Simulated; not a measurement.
# LiAsF6: a trial structure relaxed, part 3 of 4

Where does LiAsF6 go from the start given, structure listed in a database for this formula (R-3, No. 148)?

DFT PBE, scalar-relativistic, plane waves, PAW. The steps go on from the part before.

## (4) Relaxing cell and atoms

File input.yaml:

```yaml
crystal:
  lattice:
    - [2.5774449301, 1.4880885242, 4.4527097802]
    - [-2.5774449301, 1.4880885242, 4.4527097802]
    - [0.0, -2.9761770484, 4.4527097802]
  atoms:
    - { symbol: Li, position: [0.5, 0.5, 0.5] }
    - { symbol: As, position: [0.0, 0.0, 0.0] }
    - { symbol: F, position: [0.7732586033, 0.3242486746, 0.1313618045] }
    - { symbol: F, position: [0.3242486746, 0.1313618045, 0.7732586033] }
    - { symbol: F, position: [0.1313618045, 0.7732586033, 0.3242486746] }
    - { symbol: F, position: [0.6757513254, 0.8686381955, 0.2267413967] }
    - { symbol: F, position: [0.8686381955, 0.2267413967, 0.6757513254] }
    - { symbol: F, position: [0.2267413967, 0.6757513254, 0.8686381955] }
basis:
  ecutwfc: 420
kpoints:
  mp_grid: { grid: [6, 6, 6] }
hamiltonian:
  xc: pbe
scf:
  occupations: { method: gaussian, width: 0.02 }
output:
  forces: true
  stress: true
  eigenvalues: true
relax:
  adjacent_minimum: "off"
  f_tol: 0.01
  max_steps: 80
  cell: { stress_tol: 0.05 }
```

Started as:

```console
dft run input.yaml --threads 1 --pin off --max-ram 2560MiB --backend cpu --events-out ev --progress --plain --runs-dir out
```

Output:

```text
Warning: RAYON_NUM_THREADS=1 ignored (pool sized by the plan → 1); use --threads N
Engine: dft, aarch64-unknown-linux-gnu
Pseudopotentials: kind: paw
Pseudopotential: Li, paw, valence charge 3, recommended cutoff 420 eV (normal), Li.paw
Pseudopotential: As, paw, valence charge 15, recommended cutoff 420 eV (normal), As.paw
Pseudopotential: F, paw, valence charge 7, recommended cutoff 420 eV (normal), F.paw
Functional definition: PBE
  parameter kappa = 0.804
  parameter beta = 0.06672455060314922
  exchange = pbe_x(kappa = kappa, mu = beta*pi^2/3)
  correlation = pbe_c(beta = beta)
Crystal: 8 atoms, lattice volume = 102.469 Å³
Basis set: ecut = 420 eV, 1989 PW (Γ), exchange–correlation on 72×72×72 points (8 copies of the dense FFT grid, shifted against one another)
Bands: 38, of which v1, the nominal top of the filled ones, is band 30 counted from 1 (29 counted from 0)
Symmetry: 6 space group operations
Space group: R-3 (ITA 148), of the structure as read, at distance tolerance 4.7e-5 Å
k-points: 40 of 216
Non-local potential: Li, projectors of the file, l = 0: 3, l = 1: 2, l = 2: 1
Non-local potential: As, projectors of the file, l = 0: 2, l = 1: 2, l = 2: 3, l = 3: 1
Non-local potential: F, projectors of the file, l = 0: 2, l = 1: 2, l = 2: 1
PAW form: soft (Blöchl's): semilocal exchange-correlation on the pseudo side does not see the compensation charge
PAW one-centre angular grid: Li, 110 points (default); XC on 64 Gauss nodes
PAW one-centre angular grid: As, 590 points (default); XC on 64 Gauss nodes
PAW one-centre angular grid: F, 110 points (default); XC on 64 Gauss nodes
Initial density: superposition of atomic densities (neutral atoms: chi_scale 0, normalization atom), corrected by the library's trained network
Initial wavefunctions: pseudopotential atomic-orbital guess
Functional: x = pbe(κ = 0.804, μ = 0.2195149727645171), c = pbe(β = 0.06672455060314922)
SCF iter   1: F=—  HF=-9913.326169 eV  |F-HF|=—  |Δ(HF+E_count)|=         —  Δρ=1.15e-3  dr2=4.31e-4  ethr=1.77e-3  ⟨swp⟩=6.0  Hψ=6545  notcnv=0  defer=3
preconditioner: auto → Resta (q_TF=auto, 2.495 Å⁻¹)  ε∞=2.8  [insulator: Δε(μ)=5.230 eV  Ē_g=18.725 eV  σ=0.020 eV  W_gap=1.00  n_scr=26 (ndim 8)  ℏωp=25.4 eV  f_vac=0.235  D(μ)=0.00/eV (n_scr^D=0)  ε∞_Penn≈2.8]
SCF iter   2: F=—  HF=-9913.326946 eV  |F-HF|=—  |Δ(HF+E_count)|=   7.77e-4  Δρ=5.75e-4  dr2=1.20e-4  ethr=7.19e-7  ⟨swp⟩=2.3  Hψ=3275  notcnv=0  defer=134
SCF iter   3: F=—  HF=-9913.327235 eV  |F-HF|=—  |Δ(HF+E_count)|=   2.89e-4  Δρ=2.37e-4  dr2=2.92e-5  ethr=2.00e-7  ⟨swp⟩=2.0  Hψ=2337  notcnv=0  defer=134
SCF iter   4: F=—  HF=-9913.327321 eV  |F-HF|=—  |Δ(HF+E_count)|=   8.64e-5  Δρ=4.03e-5  dr2=1.68e-6  ethr=4.87e-8  ⟨swp⟩=2.0  Hψ=2606  notcnv=0  defer=134
SCF iter   5: F=—  HF=-9913.327322 eV  |F-HF|=—  |Δ(HF+E_count)|=   1.09e-6  Δρ=1.23e-5  dr2=1.40e-7  ethr=2.80e-9  ⟨swp⟩=2.1  Hψ=1994  notcnv=0  defer=134
SCF iter   6: F=-9913.327322 eV  HF=-9913.327322 eV  |F-HF|=6.38e-9  |Δ(HF+E_count)|=   1.30e-7  Δρ=2.29e-6  dr2=5.92e-9  ethr=1.67e-10  ⟨swp⟩=8.8  Hψ=6461  notcnv=0
SCF 1 converged in 6 iterations: F = -9913.327322 eV  dr2 = 5.92e-9
relax step   1: F+E_penalty+E_count = -9913.32732221 eV  Δ(F+E_penalty+E_count) = +0.000e0 eV  max|allowed force component| = 1.161e-2 eV/Å  Δτ_max = 0.0000 Å  P = +0.120 GPa  Ω = 102.469 Å³  (6 SCF iters, dr2 threshold 1.00e-7 eV, accepted)
Crystal: 8 atoms, lattice volume = 102.951 Å³
Initial density: handed on by an earlier stage of this run
Initial wavefunctions: those handed on with the density
iter 1 solved again at ethr=9.59e-7 eV; its pass at ethr=3.10e-3 eV (dr2=5.75e-4 eV) is discarded
SCF iter   1: F=—  HF=-9913.326026 eV  |F-HF|=—  |Δ(HF+E_count)|=         —  Δρ=2.04e-3  dr2=5.51e-4  ethr=9.59e-7  ⟨swp⟩=2.8  Hψ=7170  notcnv=0
preconditioner: auto → Resta (q_TF=auto, 2.494 Å⁻¹)  ε∞=2.8  [insulator: Δε(μ)=5.223 eV  Ē_g=18.710 eV  σ=0.020 eV  W_gap=1.00  n_scr=26 (ndim 8)  ℏωp=25.4 eV  f_vac=0.242  D(μ)=0.00/eV (n_scr^D=0)  ε∞_Penn≈2.8]
SCF iter   2: F=—  HF=-9913.326105 eV  |F-HF|=—  |Δ(HF+E_count)|=   7.88e-5  Δρ=1.01e-3  dr2=1.41e-4  ethr=9.18e-7  ⟨swp⟩=1.0  Hψ=1520  notcnv=0
SCF iter   3: F=—  HF=-9913.326151 eV  |F-HF|=—  |Δ(HF+E_count)|=   4.60e-5  Δρ=1.42e-4  dr2=1.07e-5  ethr=2.35e-7  ⟨swp⟩=2.0  Hψ=2680  notcnv=0
SCF iter   4: F=—  HF=-9913.326163 eV  |F-HF|=—  |Δ(HF+E_count)|=   1.21e-5  Δρ=2.86e-5  dr2=7.25e-7  ethr=1.78e-8  ⟨swp⟩=2.0  Hψ=2680  notcnv=0
SCF iter   5: F=-9913.326163 eV  HF=-9913.326163 eV  |F-HF|=1.84e-8  |Δ(HF+E_count)|=   1.64e-7  Δρ=8.61e-6  dr2=5.49e-8  ethr=1.37e-10  ⟨swp⟩=5.2  Hψ=6133  notcnv=0
SCF 2 converged in 5 iterations: F = -9913.326163 eV  dr2 = 5.49e-8
relax step   2: F+E_penalty+E_count = -9913.32616288 eV  Δ(F+E_penalty+E_count) = +1.159e-3 eV  max|allowed force component| = 1.092e-2 eV/Å  Δτ_max = 0.0089 Å  P = +0.019 GPa  Ω = 102.951 Å³  energy of the carried Pulay correction = -2.126e-3 eV  (5 SCF iters, dr2 threshold 8.22e-8 eV, accepted)
Crystal: 8 atoms, lattice volume = 103.732 Å³
Basis set: ecut = 420 eV, 2019 PW (Γ), exchange–correlation on 72×72×72 points (8 copies of the dense FFT grid, shifted against one another)
iter 1 solved again at ethr=3.56e-6 eV; its pass at ethr=3.10e-3 eV (dr2=2.14e-3 eV) is discarded
SCF iter   1: F=—  HF=-9913.322879 eV  |F-HF|=—  |Δ(HF+E_count)|=         —  Δρ=4.03e-3  dr2=2.11e-3  ethr=3.56e-6  ⟨swp⟩=3.0  Hψ=8098  notcnv=0
preconditioner: auto → Resta (q_TF=auto, 2.490 Å⁻¹)  ε∞=2.8  [insulator: Δε(μ)=5.212 eV  Ē_g=18.689 eV  σ=0.020 eV  W_gap=1.00  n_scr=26 (ndim 8)  ℏωp=25.3 eV  f_vac=0.247  D(μ)=0.00/eV (n_scr^D=0)  ε∞_Penn≈2.8]
SCF iter   2: F=—  HF=-9913.323242 eV  |F-HF|=—  |Δ(HF+E_count)|=   3.64e-4  Δρ=2.01e-3  dr2=5.47e-4  ethr=3.52e-6  ⟨swp⟩=1.0  Hψ=1520  notcnv=0
SCF iter   3: F=—  HF=-9913.323442 eV  |F-HF|=—  |Δ(HF+E_count)|=   1.99e-4  Δρ=2.43e-4  dr2=3.20e-5  ethr=9.12e-7  ⟨swp⟩=2.0  Hψ=2680  notcnv=0
SCF iter   4: F=—  HF=-9913.323456 eV  |F-HF|=—  |Δ(HF+E_count)|=   1.41e-5  Δρ=5.65e-5  dr2=2.40e-6  ethr=5.34e-8  ⟨swp⟩=2.0  Hψ=2680  notcnv=0
SCF iter   5: F=—  HF=-9913.323455 eV  |F-HF|=—  |Δ(HF+E_count)|=   4.66e-7  Δρ=1.32e-5  dr2=1.41e-7  ethr=3.99e-9  ⟨swp⟩=2.5  Hψ=2747  notcnv=0
SCF iter   6: F=-9913.323455 eV  HF=-9913.323455 eV  |F-HF|=5.97e-9  |Δ(HF+E_count)|=   9.99e-8  Δρ=2.63e-6  dr2=6.54e-9  ethr=1.24e-11  ⟨swp⟩=3.0  Hψ=5600  notcnv=0
SCF 3 converged in 6 iterations: F = -9913.323455 eV  dr2 = 6.54e-9
relax step   3: F+E_penalty+E_count = -9913.32345538 eV  Δ(F+E_penalty+E_count) = +2.708e-3 eV  max|allowed force component| = 7.598e-3 eV/Å  Δτ_max = 0.0182 Å  P = -0.105 GPa  Ω = 103.732 Å³  energy of the carried Pulay correction = -5.552e-3 eV  (6 SCF iters, dr2 threshold 7.45e-9 eV, accepted)
[... from here on, the SCF cycles and remarks between the steps are left out ...]
relax step   4: F+E_penalty+E_count = -9913.32036186 eV  Δ(F+E_penalty+E_count) = +3.094e-3 eV  max|allowed force component| = 1.619e-1 eV/Å  Δτ_max = 0.0103 Å  P = +0.853 GPa  Ω = 103.583 Å³  energy of the carried Pulay correction = -4.898e-3 eV  (6 SCF iters, dr2 threshold 3.29e-8 eV, rejected (line search))
relax step   5: F+E_penalty+E_count = -9913.32351596 eV  Δ(F+E_penalty+E_count) = -6.058e-5 eV  max|allowed force component| = 2.917e-3 eV/Å  Δτ_max = 0.0048 Å  P = -0.023 GPa  Ω = 103.740 Å³  energy of the carried Pulay correction = -5.587e-3 eV  (8 SCF iters, accepted)
relax step   6: F+E_penalty+E_count = -9913.32957823 eV  Δ(F+E_penalty+E_count) = -6.062e-3 eV  max|allowed force component| = 2.977e-3 eV/Å  Δτ_max = 0.0000 Å  P = +0.103 GPa  Ω = 103.740 Å³  stress off target by 1.40e-1 GPa  SCF on the basis re-selected at this cell (its energy is not comparable with the rows above)  (6 SCF iters)
relax step   7: F+E_penalty+E_count = -9913.32791495 eV  Δ(F+E_penalty+E_count) = +1.663e-3 eV  max|allowed force component| = 1.178e-3 eV/Å  Δτ_max = 0.0101 Å  P = +0.026 GPa  Ω = 104.188 Å³  energy of the carried Pulay correction = -2.007e-3 eV  (6 SCF iters, dr2 threshold 4.87e-8 eV, accepted)
relax step   8: F+E_penalty+E_count = -9913.33006346 eV  Δ(F+E_penalty+E_count) = -2.149e-3 eV  max|allowed force component| = 1.158e-3 eV/Å  Δτ_max = 0.0000 Å  P = +0.047 GPa  Ω = 104.188 Å³  stress off target by 6.92e-2 GPa  SCF on the basis re-selected at this cell (its energy is not comparable with the rows above)  (5 SCF iters)
relax step   9: F+E_penalty+E_count = -9913.32884502 eV  Δ(F+E_penalty+E_count) = +1.218e-3 eV  max|allowed force component| = 2.819e-3 eV/Å  Δτ_max = 0.0084 Å  P = +0.044 GPa  Ω = 104.492 Å³  energy of the carried Pulay correction = -1.342e-3 eV  (6 SCF iters, dr2 threshold 1.20e-8 eV, accepted)
relax step  10: F+E_penalty+E_count = -9913.33006713 eV  Δ(F+E_penalty+E_count) = -1.222e-3 eV  max|allowed force component| = 2.855e-3 eV/Å  Δτ_max = 0.0000 Å  P = +0.052 GPa  Ω = 104.492 Å³  stress off target by 6.35e-2 GPa  SCF on the basis re-selected at this cell (its energy is not comparable with the rows above)  (4 SCF iters)
relax step  11: F+E_penalty+E_count = -9913.32914782 eV  Δ(F+E_penalty+E_count) = +9.193e-4 eV  max|allowed force component| = 4.860e-4 eV/Å  Δτ_max = 0.0032 Å  P = -0.012 GPa  Ω = 104.706 Å³  energy of the carried Pulay correction = -9.381e-4 eV  (6 SCF iters, dr2 threshold 1.01e-8 eV, accepted)
iter 1 solved again at ethr=9.77e-8 eV; its pass at ethr=3.10e-3 eV (dr2=5.86e-5 eV) is discarded
SCF iter   1: F=—  HF=-9913.330128 eV  |F-HF|=—  |Δ(HF+E_count)|=         —  Δρ=4.88e-5  dr2=1.58e-7  ethr=9.77e-8  ⟨swp⟩=3.0  Hψ=10617  notcnv=0
preconditioner: auto → Resta (q_TF=auto, 2.486 Å⁻¹)  ε∞=2.8  [insulator: Δε(μ)=5.190 eV  Ē_g=18.662 eV  σ=0.020 eV  W_gap=1.00  n_scr=26 (ndim 8)  ℏωp=25.1 eV  f_vac=0.255  D(μ)=0.00/eV (n_scr^D=0)  ε∞_Penn≈2.8]
SCF iter   2: F=—  HF=-9913.330225 eV  |F-HF|=—  |Δ(HF+E_count)|=   9.68e-5  Δρ=2.36e-5  dr2=4.04e-8  ethr=2.63e-10  ⟨swp⟩=2.0  Hψ=2720  notcnv=0
SCF iter   3: F=—  HF=-9913.330243 eV  |F-HF|=—  |Δ(HF+E_count)|=   1.78e-5  Δρ=7.73e-6  dr2=4.05e-9  ethr=6.73e-11  ⟨swp⟩=2.0  Hψ=2081  notcnv=0
SCF iter   4: F=-9913.330245 eV  HF=-9913.330245 eV  |F-HF|=4.37e-11  |Δ(HF+E_count)|=   1.89e-6  Δρ=2.81e-7  dr2=4.45e-11  ethr=1.00e-12  ⟨swp⟩=3.1  Hψ=6706  notcnv=0
SCF 12 converged in 4 iterations: F = -9913.330245 eV  dr2 = 4.45e-11
relax step  12: F+E_penalty+E_count = -9913.33024460 eV  Δ(F+E_penalty+E_count) = -1.097e-3 eV  max|allowed force component| = 5.512e-4 eV/Å  Δτ_max = 0.0000 Å  P = +0.008 GPa  Ω = 104.706 Å³  stress off target by 1.15e-2 GPa  SCF on the basis re-selected at this cell (its energy is not comparable with the rows above)  (4 SCF iters)
basis re-selected at this cell: Δ(F+E_penalty+E_count) = -1.097e-3 eV, ΔP = +0.020 GPa vs the last step (what re-selecting the basis moved, of the pressure what is left beyond the Pulay correction that the steps carried, after the strain that the cell walked since its last selection, with what the two solves' SCF thresholds leave and, on support functions, any second-order correction that the steps lacked; it is no measure of the basis error at this ecutwfc). This SCF's stress stands 1.15e-2 GPa from its target on what of the cell is left free (relax.cell.stress_tol is 5.00e-2 GPa) and its largest allowed force component is 5.51e-4 eV/Å (relax.f_tol is 1.00e-2 eV/Å): within both
SCF converged after 4 iterations
Free energy (F): -9913.330245 eV
Harris-Foulkes:  -9913.330245 eV  (|F-HF|=4.37e-11)
Internal energy: -9913.330245 eV  (E = F + TS)
E sigma→0 (E₀):  -9913.330245 eV
Fermi energy:    1.926937 eV
--- Per-component energies (eV) ---
  E_band       = -796.833304
  E_kinetic    = 1361.938604
  E_local      = -7045.056146  (includes V_loc(G=0)·N_el)
  E_nonlocal   = -254.551357
  E_hartree    = 3018.072220
  E_xc         = -564.451903
  E_vxc        = -701.799283  (∫ρ·V_xc dr)
  E_paw        = -3069.497136  (= ΣΔE_a)
  E_vpaw       = -193.522160  (= ΣTr[D̂ρ^β])
  E_aug_tail   = 0.012360  (compensation charges beyond the density's cutoff)
  E_ewald      = -3359.796887
  E_smearing   = -0.000000  (= −TS)
  E_closure    = -0.000000  (closes the sum)
  Σ components = -9913.330245   (vs F -9913.330245, Δ=0.00e0)
--- Forces (eV/Å), atoms counted from 1 ---
  atom   1  Li     0.00000000     0.00000000    -0.00000000
  atom   2  As    -0.00000000     0.00000000     0.00000000
  atom   3  F      0.00009868     0.00019473     0.00055123
  atom   4  F      0.00011930    -0.00018282     0.00055123
  atom   5  F     -0.00021798    -0.00001191     0.00055123
  atom   6  F     -0.00011930     0.00018282    -0.00055123
  atom   7  F      0.00021798     0.00001191    -0.00055123
  atom   8  F     -0.00009868    -0.00019473    -0.00055123
  max |Σ_I F_I| component: 5.42e-19 eV/Å
--- Stress (GPa, compression-positive) ---
        0.011460      -0.000000      -0.000000
        0.000000       0.011460       0.000000
       -0.000000       0.000000       0.000266
  P = ⅓ Tr σ = 0.0077 GPa (0.077 kbar)
--- Band table (eV; the first three rows and the last of 40) ---
  k-point 0: bands = ["-41.8863", "-35.7933", "-35.7933", "-35.6563", "-35.6563", "-35.6546", "-22.8508", "-21.3141", "-21.3101", "-21.3101", "-20.5683", "-20.5683", "-9.2633", "-5.3569", "-5.3569", "-5.2375", "-3.0657", "-2.9855", "-2.9855", "-2.4022", "-2.4022", "-1.5897", "-1.3576", "-1.3576", "-1.2592", "-1.2446", "-1.2446", "-0.8844", "-0.6681", "-0.6681", "4.5219", "9.7807", "10.5307", "10.6668", "10.6668", "13.1807", "15.4365", "15.4365"]
  k-point 1: bands = ["-41.8863", "-35.7933", "-35.7933", "-35.6563", "-35.6563", "-35.6546", "-22.8297", "-21.3399", "-21.3082", "-21.3027", "-20.5804", "-20.5745", "-9.2175", "-5.3752", "-5.2748", "-5.1898", "-2.9971", "-2.9709", "-2.9006", "-2.5046", "-2.4841", "-1.5736", "-1.5003", "-1.3839", "-1.3562", "-1.2794", "-1.2534", "-0.8590", "-0.6950", "-0.6809", "4.6817", "9.7127", "10.6849", "10.7344", "11.0125", "13.0588", "14.9534", "15.0565"]
  k-point 2: bands = ["-41.8863", "-35.7933", "-35.7933", "-35.6563", "-35.6563", "-35.6546", "-22.7848", "-21.4012", "-21.3002", "-21.2839", "-20.6056", "-20.5872", "-9.1230", "-5.4289", "-5.1141", "-5.0351", "-3.0245", "-2.8891", "-2.7134", "-2.6506", "-2.5392", "-1.8739", "-1.6485", "-1.5996", "-1.3675", "-1.2542", "-1.2331", "-0.8388", "-0.7640", "-0.7118", "4.9793", "9.7534", "10.8351", "11.1536", "11.4676", "12.8085", "14.2874", "14.5954"]
  k-point 39: bands = ["-41.8863", "-35.7933", "-35.7933", "-35.6563", "-35.6563", "-35.6546", "-22.7663", "-21.4344", "-21.2843", "-21.2843", "-20.6034", "-20.6034", "-9.0407", "-5.3470", "-5.0109", "-5.0109", "-3.0066", "-3.0066", "-2.7934", "-2.4475", "-2.4475", "-2.0705", "-1.7270", "-1.7270", "-1.5081", "-1.2409", "-1.2409", "-0.9263", "-0.7993", "-0.7993", "5.1923", "9.6478", "11.2436", "11.5182", "11.5182", "13.0305", "14.3068", "14.3068"]
--- Relaxed structure (8 steps of the walk, 7 accepted, 4 SCFs on fresh bases) ---
  F+E_penalty+E_count = -9913.33024460 eV   max|allowed force component| = 5.512e-4 eV/Å   (the final SCF, on the basis selected at the relaxed cell)
  cell:  # Å, volume = 104.7063 Å³
    - [2.610770484000153, 1.507329041729818, 4.434501121231683]
    - [-2.610770484000153, 1.507329041729818, 4.434501121231683]
    - [-5.032252173751283e-19, -3.014658083459636, 4.434501121231683]
  atoms:
    - { symbol: Li, position: [0.5000000000000001, 0.5000000000000001, 0.5000000000000001] }
    - { symbol: As, position: [-1.0071472551159887e-19, -6.068478772594282e-21, 9.232582727804223e-20] }
    - { symbol: F, position: [0.773626503281042, 0.31405218172601856, 0.14187779658047334] }
    - { symbol: F, position: [0.3140521817260185, 0.14187779658047334, 0.773626503281042] }
    - { symbol: F, position: [0.1418777965804734, 0.7736265032810419, 0.31405218172601856] }
    - { symbol: F, position: [0.6859478182739818, 0.8581222034195268, 0.22637349671895818] }
    - { symbol: F, position: [0.8581222034195268, 0.2263734967189583, 0.6859478182739818] }
    - { symbol: F, position: [0.22637349671895818, 0.6859478182739817, 0.858122203419527] }
```

Wall time 2 min (1 thread of Arm Neoverse V1, shared host); peak memory 0.39 GiB.

The steps of the relaxation:

| step | energy from step 1 (eV/cell) | largest force component (eV/Å) | pressure (GPa) | volume (Å³) |
| --- | --- | --- | --- | --- |
| 1 | 0.0000 | 0.0116 | 0.12 | 102.47 |
| 2 | 0.0012 | 0.0109 | 0.02 | 102.95 |
| 3 | 0.0039 | 0.0076 | -0.11 | 103.73 |
| 4 | 0.0070 | 0.1619 | 0.85 | 103.58 |
| 5 | 0.0038 | 0.0029 | -0.02 | 103.74 |
| 6 | -0.0023 | 0.0030 | 0.10 | 103.74 |
| 7 | -0.0006 | 0.0012 | 0.03 | 104.19 |
| 8 | -0.0027 | 0.0012 | 0.05 | 104.19 |
| 9 | -0.0015 | 0.0028 | 0.04 | 104.49 |
| 10 | -0.0027 | 0.0029 | 0.05 | 104.49 |
| 11 | -0.0018 | 0.0005 | -0.01 | 104.71 |
| 12 | -0.0029 | 0.0006 | 0.01 | 104.71 |

Step 1 is the start. Steps 6, 8, 10, 12 each repeat the geometry before them on a plane-wave basis chosen anew, so the energy can jump there without any move. Step 4 was tried and not accepted. The walk judges its steps with a correction for the finite basis (Pulay term) that this column leaves out, so accepted steps can climb here and lower ones be refused.

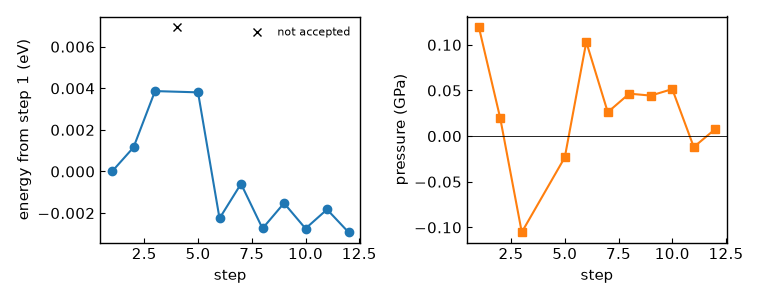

Energy and pressure along the relaxation.

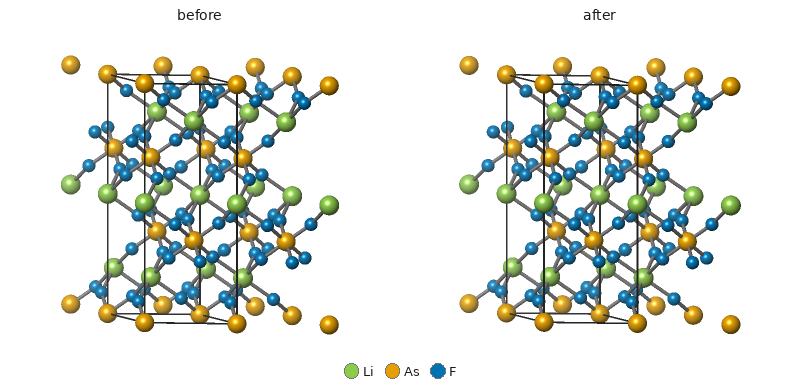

Before and after, at one scale. The change is too small to see at this scale.

Lengths and angles in the start's conventional setting:

|  | before | after | change |
| --- | --- | --- | --- |
| a (Å) | 5.155 | 5.222 | +1.3 % |
| b (Å) | 5.155 | 5.222 | +1.3 % |
| c (Å) | 13.358 | 13.304 | -0.4 % |
| volume (Å³/atom) | 12.81 | 13.09 | +2.2 % |
| shortest distance (Å) | 1.765 | 1.765 | 0.0 % |
| space group (0.01 Å) | R-3 | R-3 | same |

The run keeps the 6 symmetry operations of the start, so it could not have lowered the symmetry.

(Continued in part 4 of 4.)
